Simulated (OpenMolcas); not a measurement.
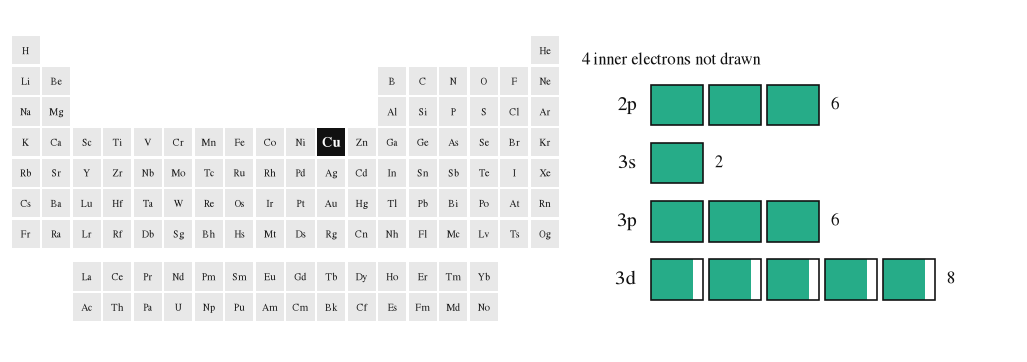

Figure 1. Left, the place of copper in the periodic table; right, the outer shells of the leading configuration of the lowest level: a box for each of the 2l + 1 orbitals, shaded by the share of the shell that is filled, with the electron count at the right.

**Multiconfigurational calculation for Cu³⁺**

- system: Cu³⁺, among 5 point charges of −0.65 e at 1.97 Å, trigonal bipyramid (D3h), axial distortion 1.19, whose field is part of the energies.
- method: state-averaged CASSCF, active space 8 electrons in the shell 3d, basis ANO-RCC-VDZP, DKH2 scalar Hamiltonian, spin-orbit coupling by RASSI with atomic mean-field integrals (OpenMolcas)

Key numbers:

- outcome: converged
- energy of the lowest spin-free term: −1653.36493 hartree
- energy of the lowest spin-orbit level: −1653.37114 hartree
- largest spread among components of a term: 0.1 cm⁻¹
- hardware: 1 thread of Arm Neoverse V1, 24 GiB of memory available, shared host
- wall time: 5.4 s

Remarks:

Without dynamic correlation the splittings between terms come out too large, often by 20 to 50 %. Limits: point charges lack covalency, field too small at true ligand charges.

Input:
```
&GATEWAY
Coord
1

Cu 0.0 0.0 0.0
Basis=ANO-RCC-VDZP
Group=NoSym
NoMove
AngMom=0.0 0.0 0.0
AMFI
XField
5 Angstrom 0
1.970000 0.000000 0.000000 -0.650000
-0.985000 1.706070 0.000000 -0.650000
-0.985000 -1.706070 0.000000 -0.650000
0.000000 0.000000 2.344300 -0.650000
0.000000 0.000000 -2.344300 -0.650000
&SEWARD
&RASSCF
FileOrb=start.orb
Symmetry=1
Spin=3
nActEl=8 0 0
Inactive=9
Ras2=5
CIRoot=10 10 1
SDav=10
CIMx=300
Iter=120 100
PrWF=0.3
OrbListing=Nothing
MaxOrb=0
>>> COPY $Project.JobIph JOB001
&RASSCF
FileOrb=start.orb
Symmetry=1
Spin=1
nActEl=8 0 0
Inactive=9
Ras2=5
CIRoot=15 15 1
SDav=15
CIMx=300
Iter=120 100
PrWF=0.3
OrbListing=Nothing
MaxOrb=0
>>> COPY $Project.JobIph JOB002
&RASSI
NrOfJobIphs=2 10 15
1 2 3 4 5 6 7 8 9 10
1 2 3 4 5 6 7 8 9 10 11 12 13 14 15
IphNames
JOB001
JOB002
EJob
SpinOrbit
DIPRint=1.0
SOCoupling=1000.0
Subsets=2
Property=9
'ANGMOM' 1 'ANGMOM' 2 'ANGMOM' 3 'MLTPL  1' 1 'MLTPL  1' 2 'MLTPL  1' 3
'AMFI' 1 'AMFI' 2 'AMFI' 3
SOProperty=3
'ANGMOM' 1 'ANGMOM' 2 'ANGMOM' 3
```

The file start.orb holds starting orbitals from an earlier step. A driver script formed the levels outside the program, from RASSI's spin-orbit matrix and the active-space energies, averaged over the components of each term or state.

Command:
```bash
OMP_NUM_THREADS=1 MOLCAS_MEM=1689 MOLCAS_PROJECT=a pymolcas a.inp > a.log  # once for each step of the input, in one work folder
```

Output (extracts):
```
--- SEWARD ---
Basis set label: CU.ANO-RCC...5S4P2D1F.

      Electronic valence basis set:
      ------------------
      Associated Effective Charge  29.000000 au
      Associated Actual Charge     29.000000 au
      Nuclear Model: Point charge

      Shell  nPrim  nBasis  Cartesian Spherical Contaminant
         s      21       5        X
         p      15       4        X
         d      10       2                 X
         f       6       1                 X
                  Relativistic Douglas-Kroll-Hess integrals:
                    - DKH order of Hamiltonian: 2
                    - DKH order of Properties : 0
                  Atomic mean-field integrals
--- RASSCF ---
Wave function specifications:
      -----------------------------

      Number of closed shell electrons          18
      Number of electrons in active shells       8
      Max number of holes in RAS1 space          0
      Max nr of electrons in RAS3 space          0
      Number of inactive orbitals                9
      Number of active orbitals                  5
      Number of secondary orbitals              20
      Spin quantum number                      1.0
      State symmetry                             1
Orbital specifications:
      -----------------------

      Symmetry species                           1
                                                 a
      Frozen orbitals                            0
      Inactive orbitals                          9
      Active orbitals                            5
      RAS1 orbitals                              0
      RAS2 orbitals                              5
      RAS3 orbitals                              0
      Secondary orbitals                        20
      Deleted orbitals                           0
      Number of basis functions                 34
      Number of CSFs                            10
      Number of root(s) required                10
      Iter CI   SX   CI       RASSCF       Energy    max ROT     max BLB   max BLB  Level Ln srch  Step   QN
          iter iter root      energy       change     param      element    value   shift minimum  type update
 Nr of preliminary CI iterations:   1
      Total energies have been shifted. Add                -1000.00 au
        1   1    6    0  -652.91709886    0.00E+00  -1.47E-01*  12  25 1  7.47E-01*  0.00   0.00    SX    NO
        2   1    7    0  -653.22505322   -3.08E-01*  7.90E-02    9  22 1  4.86E-01*  0.00   0.00    SX    NO
        3   1    6    0  -653.27091593   -4.59E-02* -6.48E-02    8  21 1 -2.85E-01*  0.00   0.00    SX    NO
        4   1    6    0  -653.29777475   -2.69E-02*  5.04E-02    9  22 1  2.31E-01*  0.00   0.00    SX    NO
        5   1    6    0  -653.30904612   -1.13E-02* -2.05E-02    8  21 1 -1.83E-01*  0.00   0.55    LS   YES
        6   1    6    0  -653.33282017   -2.38E-02* -2.54E-03   12  25 1  1.67E-02*  0.00   1.11    QN   YES
        7   1    4    0  -653.33304494   -2.25E-04*  5.78E-05    9  22 1  1.12E-03*  0.00   0.97    QN   YES
        8   1    4    0  -653.33304536   -4.20E-07*  6.93E-06    9  22 1  9.28E-05   0.00   1.05    QN   YES
        9   1    3    0  -653.33304536   -3.58E-09  -1.08E-06   12  25 1  4.94E-06   0.00   1.08    QN   YES
      Convergence after  9 iterations
       10   1    3    0  -653.33304536   -3.89E-11  -1.08E-06   14  20 1 -2.60E-07   0.00   1.08    QN   YES
      Natural orbitals and occupation numbers for root  1
      sym 1:   1.000000   2.000000   1.000000   2.000000   2.000000
      Natural orbitals and occupation numbers for root  2
      sym 1:   2.000000   2.000000   1.000000   1.000000   2.000000
      Natural orbitals and occupation numbers for root  3
      sym 1:   2.000000   1.500000   1.500000   1.500000   1.500000
::    RASSCF root number  1 Total energy:  -1653.36493365
::    RASSCF root number  2 Total energy:  -1653.36493365
::    RASSCF root number  3 Total energy:  -1653.36294158
::    RASSCF root number  4 Total energy:  -1653.36294111
::    RASSCF root number  5 Total energy:  -1653.36255324
::    RASSCF root number  6 Total energy:  -1653.36255324
::    RASSCF root number  7 Total energy:  -1653.36121234
::    RASSCF root number  8 Total energy:  -1653.26429718
::    RASSCF root number  9 Total energy:  -1653.26204381
::    RASSCF root number 10 Total energy:  -1653.26204380
--- RASSCF ---
Wave function specifications:
      -----------------------------

      Number of closed shell electrons          18
      Number of electrons in active shells       8
      Max number of holes in RAS1 space          0
      Max nr of electrons in RAS3 space          0
      Number of inactive orbitals                9
      Number of active orbitals                  5
      Number of secondary orbitals              20
      Spin quantum number                      0.0
      State symmetry                             1
Orbital specifications:
      -----------------------

      Symmetry species                           1
                                                 a
      Frozen orbitals                            0
      Inactive orbitals                          9
      Active orbitals                            5
      RAS1 orbitals                              0
      RAS2 orbitals                              5
      RAS3 orbitals                              0
      Secondary orbitals                        20
      Deleted orbitals                           0
      Number of basis functions                 34
      Number of CSFs                            15
      Number of root(s) required                15
      Iter CI   SX   CI       RASSCF       Energy    max ROT     max BLB   max BLB  Level Ln srch  Step   QN
          iter iter root      energy       change     param      element    value   shift minimum  type update
 Nr of preliminary CI iterations:   1
      Total energies have been shifted. Add                -1000.00 au
        1   1    5    0  -653.23628943    0.00E+00   2.48E-03   11  24 1 -9.57E-03*  0.00   0.00    SX    NO
        2   1    6    0  -653.23636768   -7.83E-05* -1.56E-03    8  20 1 -1.10E-02*  0.00   0.00    SX    NO
        3   1    5    0  -653.23638719   -1.95E-05* -1.39E-03    8  20 1  7.69E-03*  0.00   0.00    SX    NO
        4   1    5    0  -653.23640010   -1.29E-05*  1.16E-03    8  20 1 -6.71E-03*  0.00   0.00    SX    NO
        5   1    5    0  -653.23640936   -9.25E-06* -5.30E-04    8  20 1  5.62E-03*  0.00   0.54    LS   YES
        6   1    3    0  -653.23643197   -2.26E-05* -2.55E-06   11  24 1 -1.55E-05   0.00   1.00    QN   YES
        7   1    2    0  -653.23643197   -3.78E-10  -1.92E-07    9  21 1 -2.40E-06   0.00   1.06    QN   YES
      Convergence after  7 iterations
        8   1    2    0  -653.23643197   -7.96E-12  -1.92E-07    8  20 1 -2.51E-07   0.00   1.06    QN   YES
      Natural orbitals and occupation numbers for root  1
      sym 1:   1.425283   1.867389   1.414656   1.867389   1.425283
      Natural orbitals and occupation numbers for root  2
      sym 1:   1.569111   1.569111   2.000000   1.430889   1.430889
      Natural orbitals and occupation numbers for root  3
      sym 1:   2.000000   1.430889   1.569111   1.569111   1.430889
::    RASSCF root number  1 Total energy:  -1653.28159348
::    RASSCF root number  2 Total energy:  -1653.27996904
::    RASSCF root number  3 Total energy:  -1653.27996904
::    RASSCF root number  4 Total energy:  -1653.27992230
::    RASSCF root number  5 Total energy:  -1653.27992230
::    RASSCF root number  6 Total energy:  -1653.23614890
::    RASSCF root number  7 Total energy:  -1653.23614890
::    RASSCF root number  8 Total energy:  -1653.23341073
::    RASSCF root number  9 Total energy:  -1653.23340731
::    RASSCF root number 10 Total energy:  -1653.23257009
::    RASSCF root number 11 Total energy:  -1653.23251215
::    RASSCF root number 12 Total energy:  -1653.23251215
::    RASSCF root number 13 Total energy:  -1653.23246410
::    RASSCF root number 14 Total energy:  -1653.23246410
::    RASSCF root number 15 Total energy:  -1653.04346491
--- RASSI ---
SPIN-FREE ENERGIES:
  (Shifted by EMIN (a.u.) =      -1653.3649336454)

 SF State       Relative EMIN(au)   Rel lowest level(eV)    D:o, cm**(-1)      L_eff

     1             0.0000000000        0.0000000000              0.0000         3.0
     2             0.0000000000        0.0000000000              0.0000         3.0
     3             0.0019920696        0.0542069742            437.2087         3.0
     4             0.0019925327        0.0542195760            437.3104         3.0
     5             0.0023804032        0.0647740698            522.4381         3.0
     6             0.0023804032        0.0647740698            522.4381         3.0
     7             0.0037213042        0.1012618454            816.7319         3.0
    11             0.0833401631        2.2678013671          18291.0516         2.0
    12             0.0849646010        2.3120045744          18647.5745         2.0
    13             0.0849646010        2.3120045744          18647.5745         2.0
    14             0.0850113405        2.3132764219          18657.8326         2.0
    15             0.0850113405        2.3132764219          18657.8326         2.0
     8             0.1006364606        2.7384575992          22087.1501         1.0
    10             0.1028898403        2.7997751851          22581.7098         1.0
     9             0.1028898403        2.7997751851          22581.7098         1.0
    16             0.1287847421        3.5044113601          28264.9838         4.0
    17             0.1287847421        3.5044113601          28264.9838         4.0
    18             0.1315229191        3.5789209520          28865.9442         4.0
    19             0.1315263396        3.5790140292          28866.6949         4.0
    20             0.1323635560        3.6017958475          29050.4427         4.0
    21             0.1324214982        3.6033725358          29063.1595         4.0
    22             0.1324214982        3.6033725358          29063.1595         4.0
    23             0.1324695486        3.6046800520          29073.7053         4.0
    24             0.1324695486        3.6046800520          29073.7053         4.0
    25             0.3214687387        8.7476100149          70554.2329         0.0
     Dipole printing threshold changed to   1.00000000E+00

++ Dipole transition strengths (spin-free states):
   -----------------------------------------------
     for osc. strength at least  1.00000000E+00

  ( Max oscillator strength is only    1.5275354819916161E-007 )
--
Eigenvalues of complex Hamiltonian:
   -----------------------------------
  (Shifted by EMIN (a.u.) =      -1653.3649336454)

 SO State       Relative EMIN(au)   Rel lowest level(eV)    D:o, cm**(-1)     J-value

     1            -0.0062024908        0.0000000000              0.0000         2.8
     2            -0.0062024116        0.0000021550              0.0174         2.8
     3            -0.0054090160        0.0215915505            174.1476         3.5
     4            -0.0054090160        0.0215915495            174.1476         3.5
     5            -0.0046316543        0.0427446384            344.7588         1.6
     6            -0.0046316543        0.0427446384            344.7588         1.6
     7            -0.0041603854        0.0555685181            448.1903         3.9
     8            -0.0041603855        0.0555685175            448.1903         3.9
     9            -0.0034968371        0.0736245880            593.8223         4.0
    10             0.0037137527        0.2698347310           2176.3639         2.4
    11             0.0037137526        0.2698347288           2176.3639         2.4
    12             0.0037296082        0.2702661814           2179.8438         1.3
    13             0.0037299886        0.2702765334           2179.9273         1.3
    14             0.0040146178        0.2780216885           2242.3961         2.8
    15             0.0040146177        0.2780216873           2242.3961         2.8
    16             0.0045470305        0.2925093764           2359.2472         3.0
    17             0.0096565718        0.4315470777           3480.6619         1.0
    18             0.0096565718        0.4315470789           3480.6619         1.0
    19             0.0098502381        0.4368170058           3523.1668         1.9
    20             0.0098502380        0.4368170052           3523.1667         1.9
    21             0.0109931146        0.4679162600           3773.9992         2.0
    22             0.0817943537        2.3945161255          19313.0750         2.0
    23             0.0831604403        2.4316892352          19612.8964         1.8
    24             0.0831604403        2.4316892353          19612.8964         1.8
    25             0.0833681517        2.4373413503          19658.4838         1.0
    26             0.0833681517        2.4373413504          19658.4838         1.0
    27             0.1011928410        2.9223758552          23570.5509         1.9
    28             0.1015415660        2.9318651463          23647.0872         1.7
    29             0.1015415660        2.9318651464          23647.0872         1.7
    30             0.1029608097        2.9704847346          23958.5751         1.0
    31             0.1029608097        2.9704847345          23958.5751         1.0
    32             0.1043789678        3.0090747822          24269.8249         0.9
    33             0.1043789678        3.0090747822          24269.8249         0.9
    34             0.1050525404        3.0274036271          24417.6570         1.0
    35             0.1061588607        3.0575081349          24660.4662         0.2
    36             0.1289240806        3.6769813271          29656.8545         1.6
    37             0.1289240806        3.6769813271          29656.8545         1.6
    38             0.1316585473        3.7513899566          30257.0005         2.9
    39             0.1316619643        3.7514829389          30257.7505         2.9
    40             0.1325005333        3.7743015631          30441.7951         4.0
    41             0.1325579904        3.7758650490          30454.4055         3.9
Weights of the five most important spin-orbit-free states for each spin-orbit state.

 SO State  Total energy (au)           Spin-free states, spin, and weights
 -------------------------------------------------------------------------------------------------------
    1        -0.006202       1 1.0  0.4104    2 1.0  0.4104    3 1.0  0.1782   19 0.0  0.0010    4 1.0  0.0000
    2        -0.006202       1 1.0  0.4104    2 1.0  0.4104    4 1.0  0.1782   18 0.0  0.0010    3 1.0  0.0000
    3        -0.005409       2 1.0  0.5401    6 1.0  0.2098    5 1.0  0.2098    3 1.0  0.0196    4 1.0  0.0196
    4        -0.005409       1 1.0  0.5401    5 1.0  0.2098    6 1.0  0.2098    3 1.0  0.0196    4 1.0  0.0196
    5        -0.004632       3 1.0  0.4995    4 1.0  0.4995   16 0.0  0.0005   17 0.0  0.0005    5 1.0  0.0000
    6        -0.004632       3 1.0  0.4995    4 1.0  0.4995   17 0.0  0.0005   16 0.0  0.0005    5 1.0  0.0000
    7        -0.004160       6 1.0  0.5540    7 1.0  0.2604    2 1.0  0.0923    1 1.0  0.0923   22 0.0  0.0010
    8        -0.004160       5 1.0  0.5540    7 1.0  0.2604    2 1.0  0.0923    1 1.0  0.0923   21 0.0  0.0010
    9        -0.003497       7 1.0  0.5262    6 1.0  0.2364    5 1.0  0.2364   20 0.0  0.0010   11 0.0  0.0000
   10         0.003714       1 1.0  0.2878    5 1.0  0.2702    6 1.0  0.2702    4 1.0  0.0859    3 1.0  0.0859
   11         0.003714       2 1.0  0.2878    5 1.0  0.2702    6 1.0  0.2702    4 1.0  0.0859    3 1.0  0.0859
   12         0.003730       3 1.0  0.8215    1 1.0  0.0892    2 1.0  0.0892   19 0.0  0.0000    6 1.0  0.0000
```

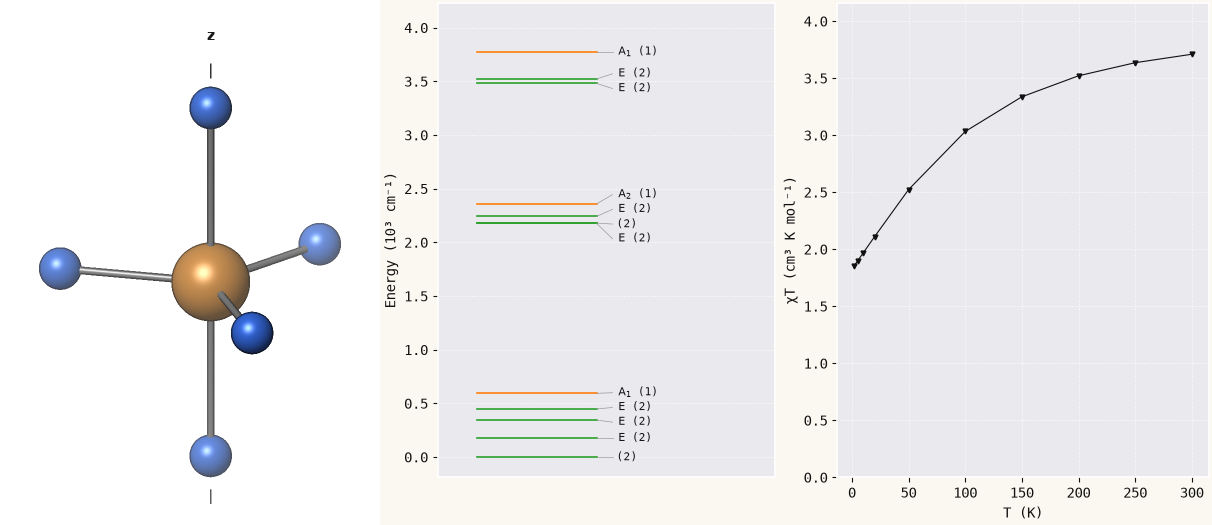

Figure 2. Cu³⁺ (3d⁸) among 5 point charges of −0.65 e at 1.97 Å, arranged as: trigonal bipyramid (D3h), axial distortion 1.19, with its levels and susceptibility. Labels give the representation in O, Td, D4 or D3 as the site allows (double group for half-integer spin) where it could be assigned and, in brackets, the degeneracy; spin-free states, where drawn, share the zero of the spin-orbit levels. Powder susceptibility by Van Vleck's formula. The ground level is doubly degenerate, 100 % from states of spin multiplicity 3. Its principal g values are 0.00, 0.00 and 7.65, easy-axis. The next level lies at 174 cm⁻¹ (E). χT is 1.86 cm³ K mol⁻¹ at 2 K and 3.71 at 300 K, an effective moment of 5.45 μB.
